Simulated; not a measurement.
# H_i (bond centre, by Cl) in AgCl (Fm-3m), charge −1, part 2 of 2

How does the lattice of AgCl (Fm-3m) respond to H_i (bond centre, by Cl) at charge −1, and which states lie at the filling edge? The model is a cell of 54 host atoms with 1 H put in.

Plane-wave PAW DFT, r2SCAN; relaxation and single points of a defect supercell at fixed charge in a uniform background.

So far: Set-up; Relaxation, r2SCAN.

## (2) Relaxation, r2SCAN (continued)

Level of this step: plane-wave PAW DFT, r2SCAN; relaxation of all atoms of a defect supercell at fixed charge in a uniform background; PAW set soft_1.

Relaxation path (22 of 26):

```tsv
step	energy less that of the first step (eV)	largest force component (eV/Å)
1	0.0000	7.1585
2	-1.1383	2.7448
3	-1.5376	0.7538
5	-2.0220	1.1598
6	-2.2022	0.1638
7	-2.2588	0.3212
8	-2.3052	0.1136
9	-2.3916	0.1683
11	-2.6265	0.1693
12	-2.7051	0.2198
13	-2.7670	0.1407
14	-2.7997	0.1543
15	-2.8142	0.1275
16	-2.8703	0.0350
18	-2.9039	0.0637
19	-2.9184	0.1442
20	-2.9308	0.1560
21	-2.9430	0.0442
22	-2.9497	0.0593
24	-2.9637	0.0528
25	-2.9663	0.0188
26	-2.9663	0.0188
```

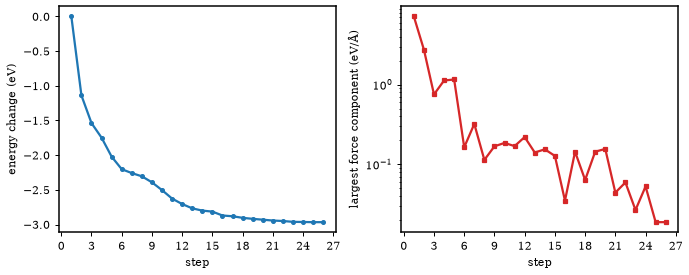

Energy and largest force along the relaxation.

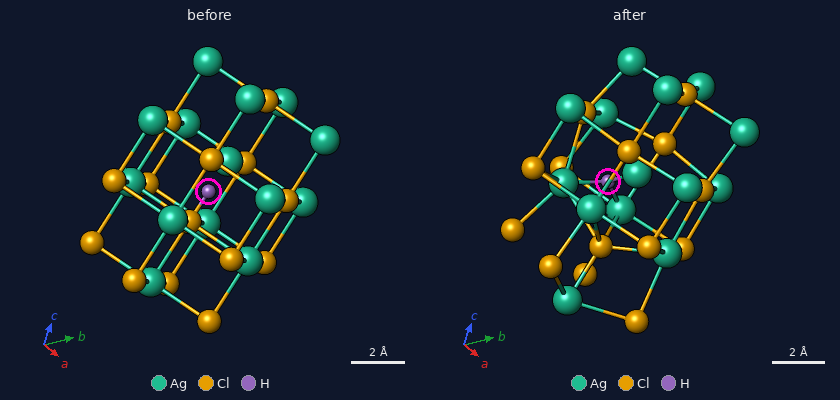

Before and after: the atoms that start within 5 Å of the centre. H55, which moves most, is ringed if it is among them.

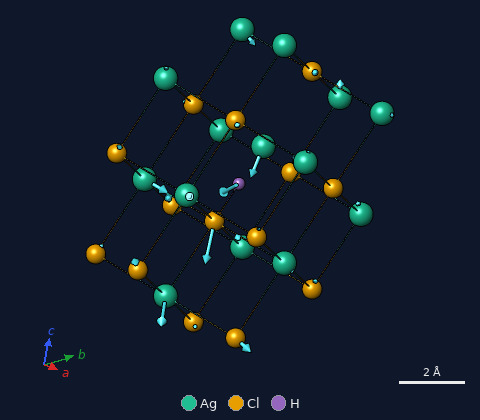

Displacements in the relaxation from the typed sites near the centre, scaled, the mean shift taken out; the longest in the cell stands for 1.43 Å.

The atoms that moved most (Å, from the sites as typed, ahead of the random displacement, the mean shift of all atoms taken out):

```tsv
atom	dx	dy	dz	length
H55	-0.474	-1.058	-0.832	1.426
Cl28	-1.217	0.139	0.560	1.347
Ag45	-0.853	0.713	0.717	1.323
Ag35	-0.848	0.007	0.183	0.868
Ag29	0.007	-0.003	0.707	0.707
Cl44	-0.109	0.051	0.572	0.585
Cl16	0.397	0.020	-0.096	0.409
Ag13	-0.130	-0.095	0.373	0.406
```

The largest force component ends at 0.0188 eV/Å, within the tolerance of 0.02 eV/Å. The energy fell by 2.97 eV, counted from the randomly displaced start.

Neighbours of H55 at the end:

```tsv
atom	distance (Å)
Ag35	1.786
Ag33	1.820
Ag29	1.859
Cl28	2.812
Cl16	2.917
Cl12	2.954
Cl10	3.020
Ag17	3.210
```

## (3) Levels and charges at this geometry

The relaxed structure is kept and the sampling changed to a 2×2×2 shifted mesh. This run also reports how far each state near the gap is spread.

The sampling is now a 2×2×2 shifted mesh.

Input file qm1.point/input.yaml:

```yaml
crystal:
  checkpoint: "../qm1.relax.run"
  host: checkpoint
total_charge: -1
basis:
  ecutwfc: 500
  xc_grid: 2
hamiltonian:
  xc: r2scan
  pseudopotentials: { kind: paw, paw: { folder: soft_1 } }
kpoints:
  mp_grid: { grid: [2, 2, 2], shift: [0.5, 0.5, 0.5] }
scf:
  occupations: { method: fermi_dirac, width: 0.01 }
  max_iter: 60
output:
  forces: true
  eigenvalues: true
  charged_corrections:
    epsilon: 5.33
    static_epsilon: 16.41
    defect_position: [0.416667, 0.583333, 0.583333]
  eigenstates: { localisation: true }
  populations: true
  band_densities: [{ bands: [v1, v1] }, { bands: [c1, c1] }]
  write_density: true
  write_potential: true
  volumetric_format: npy
  elf: true
checkpoint:
  read: "../qm1.relax.run"
  write: "../qm1.point.run"
  compress: false
  write_wavefunctions: false
  write_every: 100000
```

Command:

```bash
$ dft run input.yaml --threads 4 --pin off --max-ram 15073MiB --backend cpu --events-out ev --progress --plain --runs-dir out
```

Numbers of over 12 decimals in the logs are rounded to 6 here.

Log:

```text
[...]
crystal.checkpoint: the structure is that of <dir>, a `relax` run, at its step 26: its result, under r2scan at a charge of -1 e; 55 atoms read, 0 with a starting moment; crystal.structure_sha256 for this input is
[...]
Crystal: 55 atoms, lattice volume = 1151.026 Å³
Basis set: ecut = 500 eV, 29123 PW (Γ), exchange–correlation on 180×180×180 points (8 copies of the dense FFT grid, shifted against one another)
Bands: 423, of which v1, the nominal top of the filled ones, is band 352 counted from 1 (351 counted from 0)
Symmetry: 1 space group operations
[...]
k-points: 4 of 8 (time reversal used)
[...]
SCF iter   7: F=-234603.417770 eV  HF=-234603.417770 eV  |F-HF|=3.59e-8  |Δ(HF+E_count)|=   3.15e-8  Δρ=2.24e-6  dr2=5.16e-8  dr2_τ=3.76e-9  ethr=1.42e-11  ⟨swp⟩=12.8  Hψ=12101  notcnv=0
SCF 1 converged in 7 iterations: F = -234603.417770 eV  dr2 = 5.16e-8
[...]
SCF converged after 7 iterations
Free energy (F): -234603.417770 eV
[...]
Internal energy: -234603.417770 eV  (E = F + TS)
E sigma→0 (E₀):  -234603.417770 eV
Fermi energy:    9.018520 eV
[...]
--- Forces (eV/Å), atoms counted from 1 ---
  atom   1  Ag    -0.00436784    -0.00130083    -0.01042305
  atom   2  Cl    -0.00556109     0.00987091     0.02523533
  [... 9 atoms left out ...]
  atom  12  Cl     0.03378240     0.01572237    -0.01920566
  [... 15 atoms left out ...]
  atom  28  Cl    -0.01500119     0.04402703     0.04048547
  atom  29  Ag    -0.00662066    -0.01009613    -0.01440157
  atom  30  Cl     0.01533531     0.01963334    -0.00673439
  [... 2 atoms left out ...]
  atom  33  Ag    -0.01365414     0.00750577     0.00164672
  atom  34  Cl     0.00489628     0.00974729     0.00381663
  atom  35  Ag     0.00309627     0.00362762     0.01808260
  [... 11 atoms left out ...]
  atom  47  Ag    -0.00243187    -0.03053184     0.00252946
  [... 3 atoms left out ...]
  atom  51  Ag     0.00576815    -0.00415796    -0.02441292
  [... 3 atoms left out ...]
  atom  55  H      0.00940444    -0.00595142    -0.01198640
  max |Σ_I F_I| component: 3.28e-3 eV/Å
--- Charged-cell corrections in eV (Makov–Payne, q = -1.000 e, ε = 5.330 of the electrons, 16.410 with the ions) ---
[...]
E_corr1          = +0.372282  (monopole, q²α_M/2εL)
  F Makov-Payne    = n/a  (the rows are of the electrons' constant alone; dft place-levels tells what screens the charge)
[...]
--- Band table (eV) ---
[...]
[... further k-points left out ...]
--- Löwdin populations: 55 sites ---
  site symbol       q [e]
     0     Ag     18.4068
     1     Cl      7.5341
  [... 9 atoms left out ...]
    11     Cl      7.5578
  [... 15 atoms left out ...]
    27     Cl      7.5296
    28     Ag     18.4116
    29     Cl      7.5349
  [... 2 atoms left out ...]
    32     Ag     18.4209
    33     Cl      7.5321
    34     Ag     18.4540
  [... 11 atoms left out ...]
    46     Ag     18.4138
  [... 3 atoms left out ...]
    50     Ag     18.4097
  [... 3 atoms left out ...]
    54      H      1.3517
  spilling = 0.003047 (of n_electrons = 704.000000)
--- Band densities, each state counted as filled ---
  window                                       electrons  max residual (eV)  cut levels
  bands: [v1, v1]                               2.000000             1.5e-9           0
  bands: [c1, c1]                               2.000000             1.3e-4           0
```

The job ended after 5.1 min (4 threads of Arm Neoverse V1, shared host; peak memory 9.8 GiB; 20 min of CPU time).

In the SCF lines HF is the Harris–Foulkes energy and dr2 the Hartree energy of the density residual, in eV; the loop may stop once dr2 is under the threshold and the program's other checks hold. Hψ counts applications of the Hamiltonian.

Under r2SCAN at a 2×2×2 shifted mesh the largest force component on this structure is 0.05 eV/Å.

From eigenstates.tsv, first k-point; energies on the run's zero. The participation number counts the atoms that a state is spread over, of 55; bands count from 0.

```tsv
spin	band	energy (eV)	occupation	participation	largest share on	share
both	346	7.547	2.00	37.2	Ag15	0.07
both	347	7.571	2.00	32.6	Ag5	0.08
both	348	7.602	2.00	35.3	Ag25	0.05
both	349	7.648	2.00	31.0	Ag11	0.08
both	350	7.677	2.00	26.8	Ag41	0.07
both	351	8.033	2.00	12.2	Ag33	0.14
both	352	9.788	0.00	51.3	Ag45	0.03
both	353	11.003	0.00	34.9	Ag35	0.08
both	354	11.350	0.00	34.6	Ag45	0.08
both	355	11.410	0.00	26.6	Ag29	0.13
both	356	11.531	0.00	39.9	Ag21	0.05
```

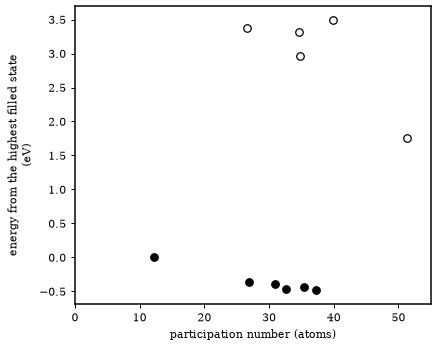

States next to the filling edge at the first k-point: energy against spread. Filled marks are occupied, open marks empty.

Under r2SCAN at the first k-point of a 2×2×2 shifted mesh, the highest filled state is spread over 12 of 55 atoms, and the lowest empty one, 1.75 eV above it, is spread over 51 of 55 atoms.

Löwdin populations of the atoms near the centre, and their excess over far atoms of the same element, which can also hold differences between inequivalent host sites (the log counts sites from 0):

```tsv
atom	distance from the centre (Å)	electrons	excess
Ag35	0.56	18.454	0.049
H55	1.43	1.352	-
Ag29	2.49	18.412	0.007
Cl28	2.67	7.530	-0.007
Ag47	2.77	18.414	0.009
Ag33	2.83	18.421	0.016
Cl30	2.92	7.535	-0.001
Cl34	3.05	7.532	-0.004
```

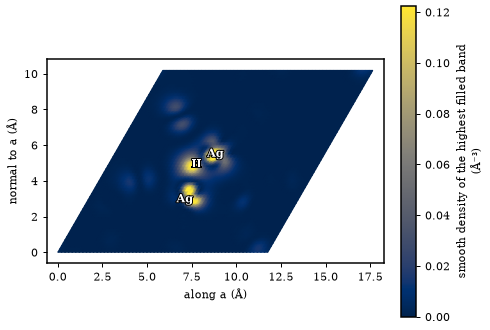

Smooth density of the highest filled band in the ab plane at fractional z = 0.583, through the centre, with atoms of Ag and H within 0.45 Å of it.

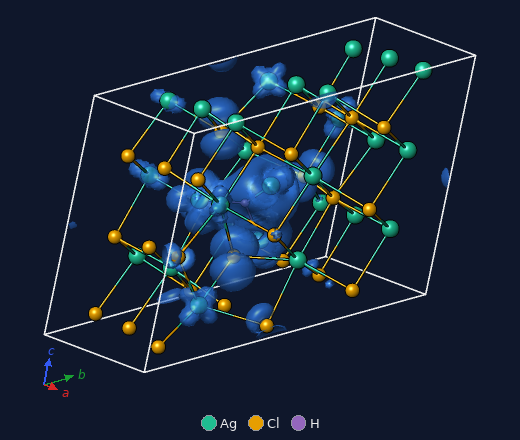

Surface of smooth density of the highest filled band = 0.0088 Å⁻³, which holds about 70 % of the integral of its size.

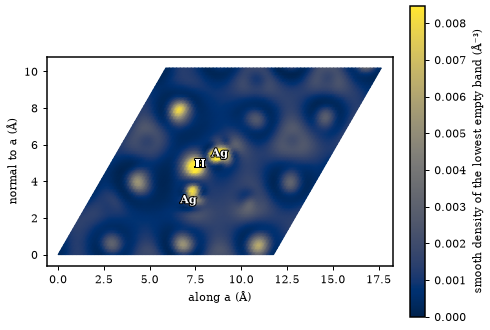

Smooth density of the lowest empty band in the ab plane at fractional z = 0.583, through the centre, with atoms of Ag and H within 0.45 Å of it.

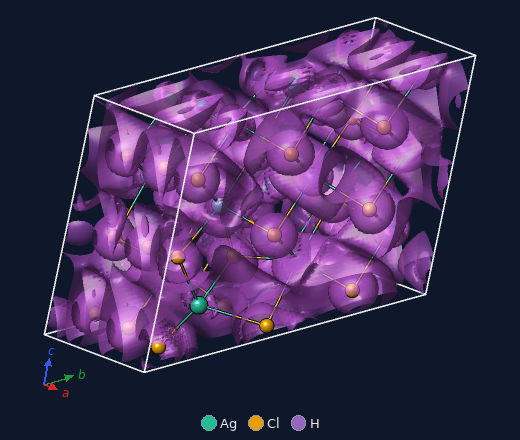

Surface of smooth density of the lowest empty band = 0.0016 Å⁻³, which holds about 70 % of the integral of its size.

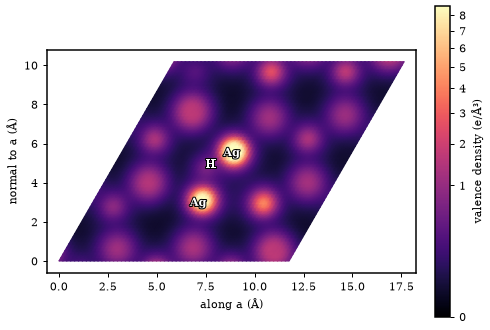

Valence density in the ab plane at fractional z = 0.583, through the centre, with atoms of Ag and H within 0.45 Å of it. It is the smooth field of the valence electrons, not physical close to the nuclei. The colour scale is stretched toward low values.

From the caveats of place-levels on the r2SCAN run of this state at a 2×2×2 shifted mesh, each cut to its opening words:

- charge −1: it parts from the run at its places by a charge that spreads by about 2.2 Å along one vector (1.7 Å or more is wide), by its potential at epsilon 5.33, taken [...]
- charge −1: its alignment with the host at atomic sites is doubtful: the cell is too small to show whether the defect's potential has decayed: take a larger one
- charge −1: the far atoms show a dipole or second moment of the defect's charge, for which the correction takes or leaves out 0.174 eV: further moments aren't read, and [...]

## (4) Outcome

| Item | Value |
| --- | --- |
| charge | −1 |
| total moment | none, the run has no spin polarisation |
| energy gained in the first finished relaxation of this state as set up | 2.97 eV, from the start as set up |
| largest displacement from the places given at the start | 1.43 Å |
| neighbours of H55 | Ag 1.79, Ag 1.82, Ag 1.86, Cl 2.81, Cl 2.92, Cl 2.95 Å |
| highest filled state at the first k-point | spread over 12 of 55 atoms |
| lowest empty state at the first k-point | 1.75 eV above it, spread over 51 of 55 atoms |

What this shows: At charge −1 the cell relaxes by 2.97 eV from its start (a figure that depends in part on that start) in its first finished relaxation; after the last one (r2SCAN) atoms stand up to 1.43 Å from the places given at the start; at the first k-point the highest filled state is spread over 12 of 55 atoms and the lowest empty one lies 1.75 eV above it. place-levels (r2SCAN) holds charge −1 at 0 μB, and puts (0/−1) at 0.60 eV (no change of the lowest state) above the valence top, with a gap of 1.47 eV. The energy fell by 2.966 eV from the randomly displaced start; against the sites as typed, H55 ends farthest off, by 1.43 Å, once the mean shift is taken out. H55 ends 1.43 Å from where it was put, so the defect's name tells the start alone. Atoms in the farther half of the cell moved by 0.11 Å (median): the host may distort by itself, the coarse k-points may move its atoms, or the cell is too small for the defect's strain, so these moves and energies may not be those of an isolated defect. Against a neutral run at the same places, place-levels reads the difference in charge as wide (2.16 Å where it is widest against the cell, wide from 1.66 Å); the carrier so read can be that of either run. What this leaves open: r2SCAN makes the gap too small and tends to spread out bound carriers; spin–orbit coupling, which can matter with heavy atoms, is left out.

[Logs are printed without paths, hosts, clocks, repeated set-up lines and the standing remarks that a program may print on its own settings, such as how far it seeks lower states.]

[Hosts, paths, dates, database ids (printed as entryN), source tags and the programs' standing remarks are cut or masked in the printed files.]

[A defect's name tells the site on which it was built; relaxed atoms can leave that site.]

[For some hosts the program warned that the k-mesh of the response run may be too coarse for force constants and the static dielectric constant; such warnings are not shown here.]
